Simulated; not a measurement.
Geometry relaxation, with input and output: Al₁₂Pt (part 1 of 2)

System: Al₁₂Pt (slab, 13 atoms in the cell).
Method: DFT PBE, scalar-relativistic, plane waves, PAW, PAW set soft_1, no spin polarisation.

The structure derives from an entry of the Crystallography Open Database. The input holds or restrains some coordinates. Forces given for the steps count only the free coordinates. Figures and captions count atoms from 1; the log counts them from 0 in places.

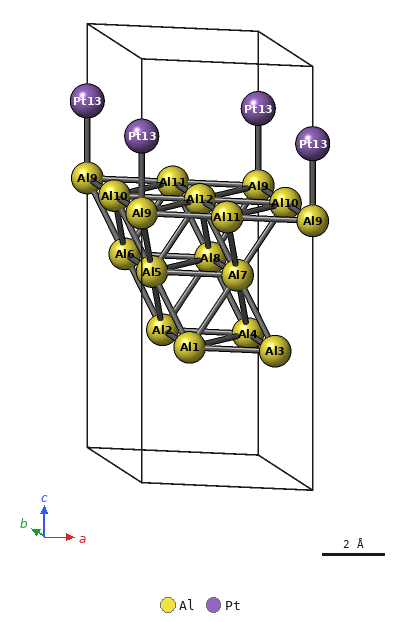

The structure as given in the input (ball-and-stick view of the cell of the calculation, with the vacuum cut short, seen slightly off an axis; atoms are numbered from 1 in the order of the input). An atom can appear more than once, as a periodic image. Near neighbours in the periodic cell (some may lie outside the picture): Al has 9 Al at 2.83 to 2.86 Å; Al has 12 Al at 2.83 to 2.86 Å; Al has 9 Al at 2.83 to 2.86 Å and 1 Pt at 2.58 Å; Pt has 1 Al at 2.58 Å.

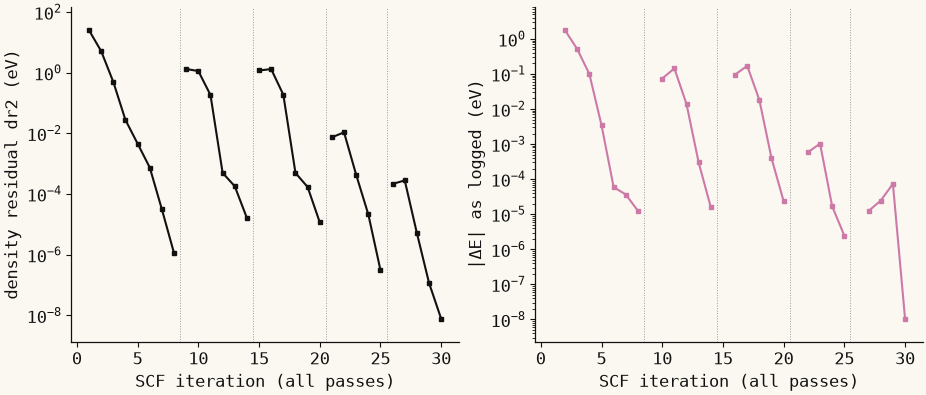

Convergence of the self-consistent field: density residual dr2 and size of the energy change against the SCF iteration. The dotted lines part the SCF passes of the relaxation: geometry steps, rejected trials and re-solves on a re-selected basis. The 5 passes take 5 to 8 iterations each, 30 in all.

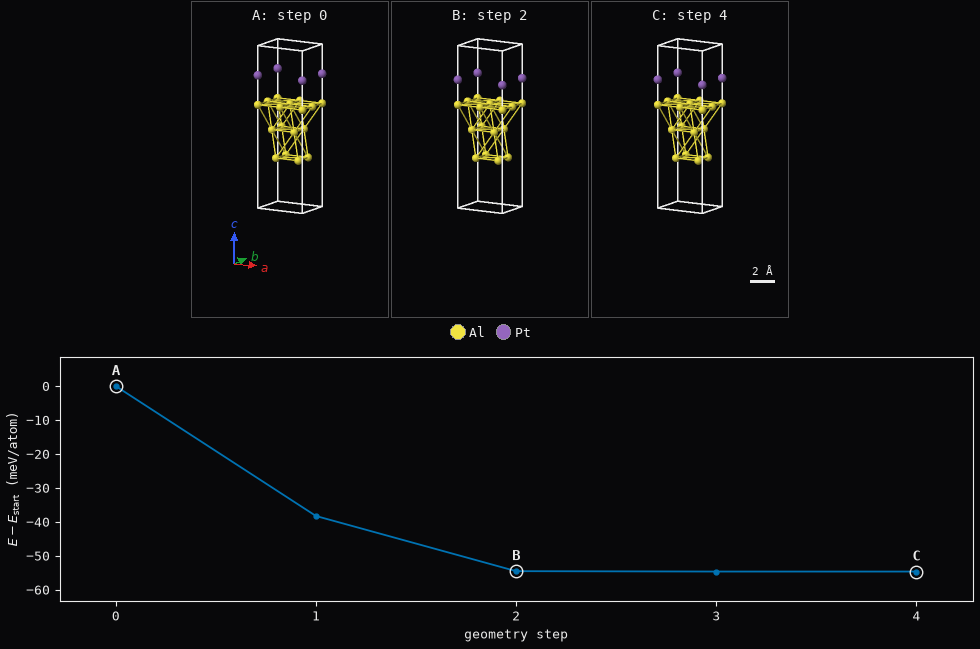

Frames of the restrained relaxation (ball-and-stick view of the cell of the calculation, with the vacuum cut short, seen slightly off an axis) above the curves, on which the letters mark them (the first geometry is step 0 here and step 1 in the log).

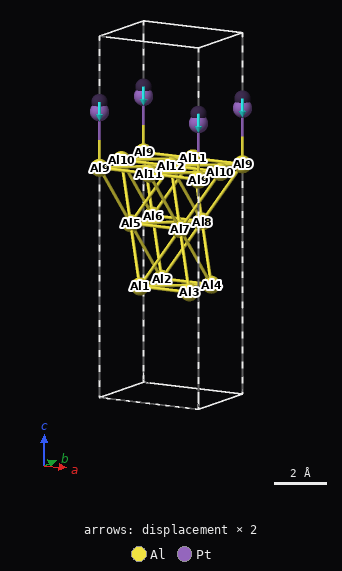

Start (faint) and end (solid) with the displacements as teal arrows, magnified 2 times (ball-and-stick view of the cell of the calculation, with the vacuum cut short, seen slightly off an axis). Pt13 moves most: 0.38 Å. Al stays in place. The cell stays as it was. Distances before and after: Al9–Pt13 2.580 → 2.203 Å. The energy falls by 54.6 meV per atom in 4 geometry steps. The largest force component goes from 2.9 to 0.00078 eV/Å. (Atoms are counted from 1 in the order of the input.)

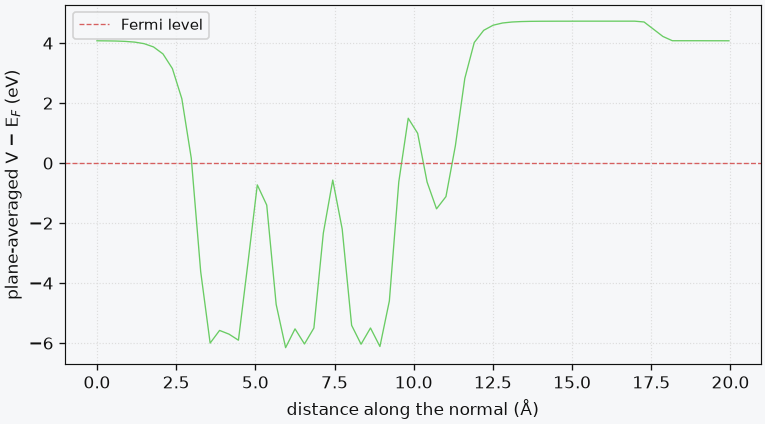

Plane average of the electrostatic potential energy of an electron across the cell, from the Fermi level. The vacuum level lies 4.73 eV above the Fermi level on the upper side and 4.08 eV on the lower.

The input and output of the run follow.

Input
```yaml
crystal:
  lattice:
    - [5.7135165837, 0.0, 0.0]
    - [-2.8567582918, 4.9480505064, 0.0]
    - [0.0, 0.0, 20.1013782055]
  atoms:
    - { symbol: Al, position: [0.3333333333, 0.1666666667, 0.1989913308] }
    - { symbol: Al, position: [0.3333333333, 0.6666666667, 0.1989913308] }
    - { symbol: Al, position: [0.8333333333, 0.1666666667, 0.1989913308] }
    - { symbol: Al, position: [0.8333333333, 0.6666666667, 0.1989913308] }
    - { symbol: Al, position: [0.1666666667, 0.3333333333, 0.3134471548] }
    - { symbol: Al, position: [0.1666666667, 0.8333333333, 0.3134471548] }
    - { symbol: Al, position: [0.6666666667, 0.3333333333, 0.3134471548] }
    - { symbol: Al, position: [0.6666666667, 0.8333333333, 0.3134471548] }
    - { symbol: Al, position: [0.0, 0.0, 0.427899924] }
    - { symbol: Al, position: [0.0, 0.5, 0.427899924] }
    - { symbol: Al, position: [0.5, 0.0, 0.427899924] }
    - { symbol: Al, position: [0.5, 0.5, 0.427899924] }
    - { symbol: Pt, position: [0.0, 0.0, 0.5562493323] }
basis:
  ecutwfc: 420
kpoints:
  mp_grid: { grid: [6, 6, 1] }
hamiltonian:
  xc: pbe
  pseudopotentials: { kind: paw, paw: { folder: soft_1 } }
scf:
  occupations: { method: gaussian, width: 0.1 }
output:
  forces: true
  eigenvalues: true
relax:
  adjacent_minimum: "off"
  f_tol: 0.025
  max_steps: 16
  constraints:
    - { sites: [0, 1, 2, 3, 4, 5, 6, 7, 8, 9, 10, 11] }
    - { sites: [12], fix: xy }
efield:
  axis: 3
  dipole_correction: true
  ramp_width: 0.04
```

Run as:
```bash
dft run input.yaml --threads 1 --pin off --max-ram 3072MiB --backend cpu --events-out ev --progress --plain --runs-dir out
```

What the program printed
```
Engine: dft, aarch64-unknown-linux-gnu
Pseudopotentials: kind: paw
Pseudopotential: Al, paw, valence charge 3, recommended cutoff 420 eV (normal), [file]
Pseudopotential: Pt, paw, valence charge 18, recommended cutoff 420 eV (normal), [file]
Functional definition: PBE
  parameter kappa = 0.804
  parameter beta = 0.06672455060314922
  exchange = pbe_x(kappa = kappa, mu = beta*pi^2/3)
  correlation = pbe_c(beta = beta)
Crystal: 13 atoms, lattice volume = 568.281 Å³
Basis set: ecut = 420 eV, 11155 PW (Γ), exchange–correlation on 80×80×270 points (8 copies of the dense FFT grid, shifted against one another)
Bands: 40, of which v1, the nominal top of the filled ones, is band 27 counted from 1 (26 counted from 0)
Symmetry: 6 space group operations
Space group: P3m1 (ITA 156), of the structure as read, at distance tolerance 8.3e-5 Å
k-points: 7 of 36 (time reversal used)
Non-local potential: Al, projectors of the file, l = 0: 2, l = 1: 2, l = 2: 1
Non-local potential: Pt, projectors of the file, l = 0: 3, l = 1: 2, l = 2: 2, l = 3: 1
PAW form: soft (Blöchl's): semilocal exchange-correlation on the pseudo side does not see the compensation charge
PAW one-centre angular grid: Al, 110 points (default); XC on 64 Gauss nodes
PAW one-centre angular grid: Pt, 590 points (default); XC on 64 Gauss nodes
Initial density: superposition of atomic densities (neutral atoms: chi_scale 0, normalization atom)
Initial wavefunctions: pseudopotential atomic-orbital guess
Functional: x = pbe(κ = 0.804, μ = 0.2195149727645171), c = pbe(β = 0.06672455060314922)
SCF iter   1: F=—  HF=-18971.905187 eV  |F-HF|=—  |Δ(HF+E_count)|=         —  Δρ=2.45e-2  dr2=2.49e1  ethr=3.10e-3  p=-0.000 e·Å  D=-1.42e-6 V/Å  ΔV_dip=0.00 eV  dr2_dipole=1.93e0  V_vac-E_F(+/−)=6.34/6.34 eV  ⟨swp⟩=10.9  Hψ=1632  notcnv=0
efield: sawtooth ramp at fractional position 0.8576 (placed from the atoms, in the widest stretch of the axis that holds none; the zero of the levels goes with the place), width 0.0400; the density the first Hamiltonian is built on has a dipole p = -0.000 e·Å; the dipole correction subtracts the counter field D = -1.42e-6 V/Å, which shifts the + side's vacuum level by +0.00 eV against the − side's; the planar-averaged density in the ramp window peaks in size at 4.9e-6 e/Å³
preconditioner: auto → LDOS  [metal: Δε(μ)=0.071 eV  Ē_g=5.567 eV  σ=0.100 eV  W_gap=0.38  n_scr=64 (ndim 8)  ℏωp=10.6 eV  f_vac=0.453  D(μ)=8.63/eV (n_scr^D=52)  β→1.0]
SCF iter   2: F=—  HF=-18970.143826 eV  |F-HF|=—  |Δ(HF+E_count)|=    1.76e0  Δρ=1.54e-2  dr2=5.10e0  ethr=3.10e-3  p=-0.173 e·Å  D=-5.51e-2 V/Å  ΔV_dip=1.11 eV  dr2_dipole=7.49e-2  V_vac-E_F(+/−)=4.78/3.67 eV  ⟨swp⟩=3.7  Hψ=703  notcnv=0  defer=31
SCF iter   3: F=—  HF=-18969.631496 eV  |F-HF|=—  |Δ(HF+E_count)|=   5.12e-1  Δρ=5.05e-3  dr2=4.92e-1  ethr=3.10e-3  p=-0.162 e·Å  D=-5.15e-2 V/Å  ΔV_dip=1.04 eV  dr2_dipole=1.48e-2  V_vac-E_F(+/−)=5.43/4.39 eV  ⟨swp⟩=3.1  Hψ=624  notcnv=0  defer=31
SCF iter   4: F=—  HF=-18969.531631 eV  |F-HF|=—  |Δ(HF+E_count)|=   9.99e-2  Δρ=1.34e-3  dr2=2.74e-2  ethr=9.11e-4  p=-0.139 e·Å  D=-4.44e-2 V/Å  ΔV_dip=0.89 eV  dr2_dipole=1.06e-3  V_vac-E_F(+/−)=5.10/4.20 eV  ⟨swp⟩=2.7  Hψ=425  notcnv=0  defer=31
SCF iter   5: F=—  HF=-18969.528161 eV  |F-HF|=—  |Δ(HF+E_count)|=   3.47e-3  Δρ=4.90e-4  dr2=4.57e-3  ethr=5.07e-5  p=-0.151 e·Å  D=-4.82e-2 V/Å  ΔV_dip=0.97 eV  dr2_dipole=3.15e-4  V_vac-E_F(+/−)=5.06/4.09 eV  ⟨swp⟩=3.4  Hψ=502  notcnv=0  defer=31
SCF iter   6: F=—  HF=-18969.528102 eV  |F-HF|=—  |Δ(HF+E_count)|=   5.92e-5  Δρ=2.31e-4  dr2=7.47e-4  ethr=8.46e-6  p=-0.152 e·Å  D=-4.84e-2 V/Å  ΔV_dip=0.97 eV  dr2_dipole=6.04e-6  V_vac-E_F(+/−)=5.05/4.08 eV  ⟨swp⟩=2.4  Hψ=393  notcnv=0  defer=31
SCF iter   7: F=—  HF=-18969.528065 eV  |F-HF|=—  |Δ(HF+E_count)|=   3.65e-5  Δρ=5.01e-5  dr2=3.10e-5  ethr=1.38e-6  p=-0.151 e·Å  D=-4.80e-2 V/Å  ΔV_dip=0.97 eV  dr2_dipole=1.44e-5  V_vac-E_F(+/−)=5.04/4.07 eV  ⟨swp⟩=2.0  Hψ=336  notcnv=0  defer=31
SCF iter   8: F=-18969.528079 eV  HF=-18969.528078 eV  |F-HF|=1.73e-6  |Δ(HF+E_count)|=   1.25e-5  Δρ=1.43e-5  dr2=1.12e-6  ethr=2.89e-8  p=-0.151 e·Å  D=-4.82e-2 V/Å  ΔV_dip=0.97 eV  dr2_dipole=2.78e-8  V_vac-E_F(+/−)=5.04/4.07 eV  ⟨swp⟩=24.3  Hψ=1948  notcnv=0
SCF 1 converged in 8 iterations: F = -18969.528079 eV  dr2 = 1.12e-6
  greatest PAW one-centre occupation: 1.000 electrons in one spin orbital (limit 2), on the Pt atom at site 12 (counted from 0), in its partial waves of l = 0
relax step   1: F+E_penalty+E_count = -18969.52807950 eV  Δ(F+E_penalty+E_count) = +0.000e0 eV  max|allowed force component| = 2.872e0 eV/Å  Δτ_max = 0.0000 Å  (8 SCF iters, dr2 threshold 1.56e-5 eV, accepted)
Initial density: handed on by an earlier stage of this run
Initial wavefunctions: those handed on with the density
iter 1 solved again at ethr=2.44e-3 eV; its pass at ethr=3.10e-3 eV (dr2=1.32e0 eV) is discarded
SCF iter   1: F=—  HF=-18970.109586 eV  |F-HF|=—  |Δ(HF+E_count)|=         —  Δρ=7.26e-3  dr2=1.32e0  ethr=2.44e-3  p=-0.151 e·Å  D=-4.82e-2 V/Å  ΔV_dip=0.97 eV  dr2_dipole=4.33e-1  V_vac-E_F(+/−)=4.97/4.01 eV  ⟨swp⟩=1.0  Hψ=1028  notcnv=0  defer=28
efield: sawtooth ramp at fractional position 0.8576 (handed on by an earlier solve), width 0.0400; the density the first Hamiltonian is built on has a dipole p = -0.151 e·Å; the dipole correction subtracts the counter field D = -4.82e-2 V/Å, which shifts the + side's vacuum level by +0.97 eV against the − side's; the planar-averaged density in the ramp window peaks in size at 3.9e-6 e/Å³
preconditioner: auto → LDOS  [insulator: Δε(μ)=0.193 eV  Ē_g=5.500 eV  σ=0.100 eV  W_gap=0.67  n_scr=64 (ndim 8)  ℏωp=10.6 eV  f_vac=0.474  D(μ)=3.13/eV (n_scr^D=6)  ε∞_Penn≈4.7  β→1.0]
SCF iter   2: F=—  HF=-18970.183827 eV  |F-HF|=—  |Δ(HF+E_count)|=   7.42e-2  Δρ=7.27e-3  dr2=1.13e0  ethr=2.44e-3  p=-0.064 e·Å  D=-2.04e-2 V/Å  ΔV_dip=0.41 eV  dr2_dipole=1.85e-1  V_vac-E_F(+/−)=4.50/4.09 eV  ⟨swp⟩=2.3  Hψ=419  notcnv=0  defer=28
SCF iter   3: F=—  HF=-18970.039604 eV  |F-HF|=—  |Δ(HF+E_count)|=   1.44e-1  Δρ=2.86e-3  dr2=1.84e-1  ethr=2.10e-3  p=-0.104 e·Å  D=-3.31e-2 V/Å  ΔV_dip=0.66 eV  dr2_dipole=5.58e-2  V_vac-E_F(+/−)=4.76/4.10 eV  ⟨swp⟩=1.7  Hψ=352  notcnv=0  defer=29
SCF iter   4: F=—  HF=-18970.025674 eV  |F-HF|=—  |Δ(HF+E_count)|=   1.39e-2  Δρ=2.99e-4  dr2=4.98e-4  ethr=3.41e-4  p=-0.125 e·Å  D=-3.97e-2 V/Å  ΔV_dip=0.80 eV  dr2_dipole=2.19e-5  V_vac-E_F(+/−)=4.87/4.07 eV  ⟨swp⟩=2.0  Hψ=307  notcnv=0  defer=30
SCF iter   5: F=—  HF=-18970.025375 eV  |F-HF|=—  |Δ(HF+E_count)|=   2.99e-4  Δρ=1.42e-4  dr2=1.80e-4  ethr=9.22e-7  p=-0.127 e·Å  D=-4.03e-2 V/Å  ΔV_dip=0.81 eV  dr2_dipole=1.47e-5  V_vac-E_F(+/−)=4.89/4.08 eV  ⟨swp⟩=3.0  Hψ=579  notcnv=0  defer=30
SCF iter   6: F=-18970.025342 eV  HF=-18970.025359 eV  |F-HF|=1.76e-5  |Δ(HF+E_count)|=   1.59e-5  Δρ=2.96e-5  dr2=1.62e-5  ethr=1.85e-7  p=-0.126 e·Å  D=-4.02e-2 V/Å  ΔV_dip=0.81 eV  dr2_dipole=5.77e-6  V_vac-E_F(+/−)=4.88/4.08 eV  ⟨swp⟩=17.3  Hψ=1803  notcnv=0
SCF 2 converged in 6 iterations: F = -18970.025342 eV  dr2 = 1.62e-5
relax step   2: F+E_penalty+E_count = -18970.02534156 eV  Δ(F+E_penalty+E_count) = -4.973e-1 eV  max|allowed force component| = 2.056e0 eV/Å  Δτ_max = 0.1950 Å  (6 SCF iters, dr2 threshold 1.00e-4 eV, accepted)
iter 1 solved again at ethr=2.20e-3 eV; its pass at ethr=3.10e-3 eV (dr2=1.19e0 eV) is discarded
SCF iter   1: F=—  HF=-18970.330159 eV  |F-HF|=—  |Δ(HF+E_count)|=         —  Δρ=7.30e-3  dr2=1.18e0  ethr=2.20e-3  p=-0.126 e·Å  D=-4.02e-2 V/Å  ΔV_dip=0.81 eV  dr2_dipole=3.61e-1  V_vac-E_F(+/−)=4.83/4.02 eV  ⟨swp⟩=1.0  Hψ=1012  notcnv=0  defer=28
efield: sawtooth ramp at fractional position 0.8576 (handed on by an earlier solve), width 0.0400; the density the first Hamiltonian is built on has a dipole p = -0.126 e·Å; the dipole correction subtracts the counter field D = -4.02e-2 V/Å, which shifts the + side's vacuum level by +0.81 eV against the − side's; the planar-averaged density in the ramp window peaks in size at 5.9e-6 e/Å³
preconditioner: auto → LDOS  [insulator: Δε(μ)=0.199 eV  Ē_g=5.606 eV  σ=0.100 eV  W_gap=0.57  n_scr=64 (ndim 8)  ℏωp=10.6 eV  f_vac=0.481  D(μ)=2.69/eV (n_scr^D=4)  ε∞_Penn≈4.6  β→1.0]
SCF iter   2: F=—  HF=-18970.425906 eV  |F-HF|=—  |Δ(HF+E_count)|=   9.57e-2  Δρ=7.46e-3  dr2=1.31e0  ethr=2.18e-3  p=-0.023 e·Å  D=-7.36e-3 V/Å  ΔV_dip=0.15 eV  dr2_dipole=2.47e-1  V_vac-E_F(+/−)=4.24/4.09 eV  ⟨swp⟩=2.4  Hψ=439  notcnv=0  defer=28
SCF iter   3: F=—  HF=-18970.255325 eV  |F-HF|=—  |Δ(HF+E_count)|=   1.71e-1  Δρ=2.79e-3  dr2=1.87e-1  ethr=2.18e-3  p=-0.075 e·Å  D=-2.39e-2 V/Å  ΔV_dip=0.48 eV  dr2_dipole=5.81e-2  V_vac-E_F(+/−)=4.58/4.10 eV  ⟨swp⟩=2.1  Hψ=432  notcnv=0  defer=29
SCF iter   4: F=—  HF=-18970.237124 eV  |F-HF|=—  |Δ(HF+E_count)|=   1.82e-2  Δρ=3.32e-4  dr2=4.95e-4  ethr=3.46e-4  p=-0.097 e·Å  D=-3.09e-2 V/Å  ΔV_dip=0.62 eV  dr2_dipole=2.80e-6  V_vac-E_F(+/−)=4.70/4.08 eV  ⟨swp⟩=1.9  Hψ=312  notcnv=0  defer=30
SCF iter   5: F=—  HF=-18970.236726 eV  |F-HF|=—  |Δ(HF+E_count)|=   3.98e-4  Δρ=1.38e-4  dr2=1.70e-4  ethr=9.17e-7  p=-0.100 e·Å  D=-3.20e-2 V/Å  ΔV_dip=0.64 eV  dr2_dipole=9.21e-6  V_vac-E_F(+/−)=4.72/4.08 eV  ⟨swp⟩=3.0  Hψ=607  notcnv=0  defer=30
SCF iter   6: F=-18970.236692 eV  HF=-18970.236703 eV  |F-HF|=1.10e-5  |Δ(HF+E_count)|=   2.35e-5  Δρ=3.03e-5  dr2=1.17e-5  ethr=1.85e-7  p=-0.100 e·Å  D=-3.17e-2 V/Å  ΔV_dip=0.64 eV  dr2_dipole=3.25e-6  V_vac-E_F(+/−)=4.72/4.08 eV  ⟨swp⟩=17.0  Hψ=1801  notcnv=0
SCF 3 converged in 6 iterations: F = -18970.236692 eV  dr2 = 1.17e-5
relax step   3: F+E_penalty+E_count = -18970.23669160 eV  Δ(F+E_penalty+E_count) = -2.114e-1 eV  max|allowed force component| = 2.268e-1 eV/Å  Δτ_max = 0.1950 Å  (6 SCF iters, dr2 threshold 1.00e-4 eV, accepted)
```

Time and hardware: the PBE relaxation behind this (13 atoms in its input) took 2 min on one thread of Arm Neoverse N1, with a peak memory of 0.61 GiB. The host was shared, and the program was a development build.
